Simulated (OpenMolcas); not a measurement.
# Multiconfigurational calculation, with input and output: Ti²⁺

System: Ti²⁺, among 6 point charges of −1 e at 1.94 Å, octahedron (Oh), whose field is part of the energies.
Method: state-averaged SS-CASPT2, IPEA shift 0.25, imaginary shift 0.1 hartree, closed shells 3s 3p correlated, active space 2 electrons in the shell 3d, basis ANO-RCC-VDZP, DKH2 scalar Hamiltonian, spin-orbit coupling by RASSI with atomic mean-field integrals (OpenMolcas).

### Input file
```
&GATEWAY
Coord
1

Ti 0.0 0.0 0.0
Basis=ANO-RCC-VDZP
Group=XYZ
NoMove
AngMom=0.0 0.0 0.0
AMFI
XField
3 Angstrom 0
1.940000 0.000000 0.000000 -1.000000
0.000000 1.940000 0.000000 -1.000000
0.000000 0.000000 1.940000 -1.000000
&SEWARD
&RASSCF
FileOrb=start.orb
Symmetry=1
Spin=3
nActEl=2 0 0
Inactive=3 6
Ras2=5 0
CIRoot=10 10 1
SDav=10
CIMx=300
Iter=120 100
PrWF=0.3
OrbListing=Nothing
MaxOrb=0
>>> COPY $Project.JobIph JOB001
&RASSCF
FileOrb=start.orb
Symmetry=1
Spin=1
nActEl=2 0 0
Inactive=3 6
Ras2=5 0
CIRoot=15 15 1
SDav=15
CIMx=300
Iter=120 100
PrWF=0.3
OrbListing=Nothing
MaxOrb=0
>>> COPY $Project.JobIph JOB002
&RASSI
NrOfJobIphs=2 10 15
1 2 3 4 5 6 7 8 9 10
1 2 3 4 5 6 7 8 9 10 11 12 13 14 15
IphNames
JOB001
JOB002
EJob
SpinOrbit
DIPRint=1.0
SOCoupling=1000.0
Subsets=2
Property=9
'ANGMOM' 1 'ANGMOM' 2 'ANGMOM' 3 'MLTPL  1' 1 'MLTPL  1' 2 'MLTPL  1' 3
'AMFI' 1 'AMFI' 2 'AMFI' 3
SOProperty=3
'ANGMOM' 1 'ANGMOM' 2 'ANGMOM' 3
>>> COPY JOB001 $Project.JobIph
&CASPT2
Multistate=10 1 2 3 4 5 6 7 8 9 10
NoMult
Frozen=2 3
IPEA=0.25
Imaginary=0.1
MaxIter=60
WThr=0.0 0.3 0.05
PrWF=0.5
NoMix
>>> COPY JOB002 $Project.JobIph
&CASPT2
Multistate=15 1 2 3 4 5 6 7 8 9 10 11 12 13 14 15
NoMult
Frozen=2 3
IPEA=0.25
Imaginary=0.1
MaxIter=60
WThr=0.0 0.3 0.05
PrWF=0.5
NoMix
```

The file start.orb holds starting orbitals from an earlier step. A driver script formed the levels outside the program, from RASSI's spin-orbit matrix and the CASPT2 energies (for multi-state variants, the effective Hamiltonian), averaged over the components of each term or state. The log and the time are those of the CASPT2 step.

Launched with:
```bash
OMP_NUM_THREADS=1 MOLCAS_MEM=1689 MOLCAS_PROJECT=a pymolcas a.inp > a.log  # once for each step of the input, in one work folder
```

### Log (extracts)
```
--- CASPT2 ---
Orbital specifications:
      -----------------------

      Symmetry species                           1   2
                                                ag  au
      Frozen orbitals                            2   3
      Inactive orbitals                          1   3
      Active orbitals                            5   0
      Secondary orbitals                         7  13
      Deleted orbitals                           0   0
      Number of basis functions                 15  19
Type of calculation                        SS-CASPT2
      Fock operator                              state-specific
      IPEA shift                                 0.25
      Real shift                                 0.00
      Imaginary shift                            0.10
      The input orbitals will be transformed to quasi-canonical
Reference energy:        -855.3603211870
      E2 (Non-variational):      -0.2354455521
      Shift correction:          -0.0001426414
      E2 (Variational):          -0.2355881935
      Total energy:            -855.5959093806
      Residual norm:              0.0000008460
      Reference weight:           0.95190
      Contributions to the CASPT2 correlation energy
      Active & Virtual Only:         -0.0069208217
      One Inactive Excited:          -0.0766388278
      Two Inactive Excited:          -0.1518859026
Reference energy:        -855.3603211870
      E2 (Non-variational):      -0.2353983712
      Shift correction:          -0.0001416074
      E2 (Variational):          -0.2355399786
      Total energy:            -855.5958611656
      Residual norm:              0.0000008477
      Reference weight:           0.95197
      Contributions to the CASPT2 correlation energy
      Active & Virtual Only:         -0.0068837454
      One Inactive Excited:          -0.0766616866
      Two Inactive Excited:          -0.1518529392
::    CASPT2 Root  1     Total energy:   -855.59590938
::    CASPT2 Root  2     Total energy:   -855.59586117
::    CASPT2 Root  3     Total energy:   -855.59592194
::    CASPT2 Root  4     Total energy:   -855.56479913
::    CASPT2 Root  5     Total energy:   -855.56497378
::    CASPT2 Root  6     Total energy:   -855.56491216
::    CASPT2 Root  7     Total energy:   -855.52792895
::    CASPT2 Root  8     Total energy:   -855.52237365
::    CASPT2 Root  9     Total energy:   -855.52241948
::    CASPT2 Root 10     Total energy:   -855.52227784
--- CASPT2 ---
Orbital specifications:
      -----------------------

      Symmetry species                           1   2
                                                ag  au
      Frozen orbitals                            2   3
      Inactive orbitals                          1   3
      Active orbitals                            5   0
      Secondary orbitals                         7  13
      Deleted orbitals                           0   0
      Number of basis functions                 15  19
Type of calculation                        SS-CASPT2
      Fock operator                              state-specific
      IPEA shift                                 0.25
      Real shift                                 0.00
      Imaginary shift                            0.10
      The input orbitals will be transformed to quasi-canonical
Reference energy:        -855.3083294511
      E2 (Non-variational):      -0.2459940433
      Shift correction:          -0.0001966923
      E2 (Variational):          -0.2461907355
      Total energy:            -855.5545201866
      Residual norm:              0.0000006946
      Reference weight:           0.94530
      Contributions to the CASPT2 correlation energy
      Active & Virtual Only:         -0.0132760076
      One Inactive Excited:          -0.0764779591
      Two Inactive Excited:          -0.1562400766
Reference energy:        -855.3083294511
      E2 (Non-variational):      -0.2456957569
      Shift correction:          -0.0001684307
      E2 (Variational):          -0.2458641877
      Total energy:            -855.5541936388
      Residual norm:              0.0000002345
      Reference weight:           0.94565
      Contributions to the CASPT2 correlation energy
      Active & Virtual Only:         -0.0131003338
      One Inactive Excited:          -0.0763690261
      Two Inactive Excited:          -0.1562263970
::    CASPT2 Root  1     Total energy:   -855.55452019
::    CASPT2 Root  2     Total energy:   -855.55419364
::    CASPT2 Root  3     Total energy:   -855.55413470
::    CASPT2 Root  4     Total energy:   -855.55063183
::    CASPT2 Root  5     Total energy:   -855.55063623
::    CASPT2 Root  6     Total energy:   -855.51326656
::    CASPT2 Root  7     Total energy:   -855.51308571
::    CASPT2 Root  8     Total energy:   -855.51175490
::    CASPT2 Root  9     Total energy:   -855.51392190
::    CASPT2 Root 10     Total energy:   -855.49892225
::    CASPT2 Root 11     Total energy:   -855.49909027
::    CASPT2 Root 12     Total energy:   -855.49894477
::    CASPT2 Root 13     Total energy:   -855.47310749
::    CASPT2 Root 14     Total energy:   -855.47312249
::    CASPT2 Root 15     Total energy:   -855.41190535
```

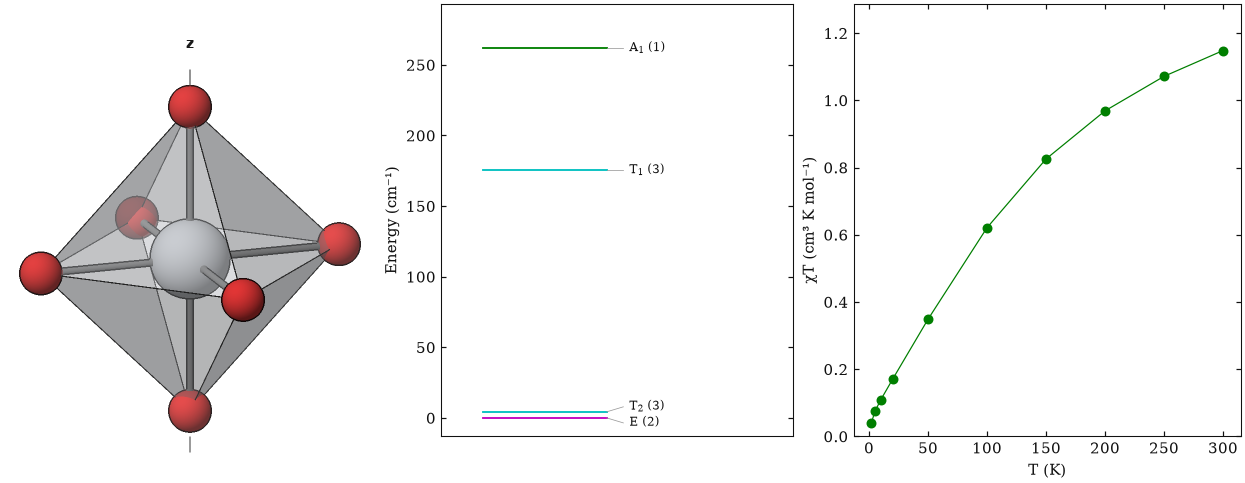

Ti²⁺ (3d²) among 6 point charges of −1 e at 1.94 Å, arranged as: octahedron (Oh), with its levels and susceptibility. Labels give the representation in O, Td, D4 or D3 as the site allows (double group for half-integer spin) where it could be assigned and, in brackets, the degeneracy; spin-free states, where drawn, share the zero of the spin-orbit levels. Powder susceptibility by Van Vleck's formula. The ground level is E, doubly degenerate, 100 % from states of spin multiplicity 3. Its principal g values are all close to zero. The next level lies at 4.3 cm⁻¹ (T₂). χT is 0.0404 cm³ K mol⁻¹ at 2 K and 1.15 at 300 K, an effective moment of 3.03 μB.

### Results in brief

```tsv
quantity	value
outcome	converged; degenerate states are split by up to 332 cm⁻¹
energy of the lowest spin-free term	−855.59590 hartree
energy of the lowest spin-orbit level	−855.59632 hartree
CASPT2 correlation energy	−0.2356 hartree
largest spread among components of a term	331.8 cm⁻¹
lowest reference weight	0.925
hardware	1 thread of Arm Neoverse V1, 24 GiB of memory available, shared host
wall time	1.9 s
```

### Notes

The components of ¹T2, which symmetry makes degenerate, are split by 332 cm⁻¹ in CASPT2, and those of 1 more by over 50 cm⁻¹. This is an artefact; the levels of such states rest on averages and are uncertain by about as much. To bear in mind: point charges lack covalency, field too small at true ligand charges.
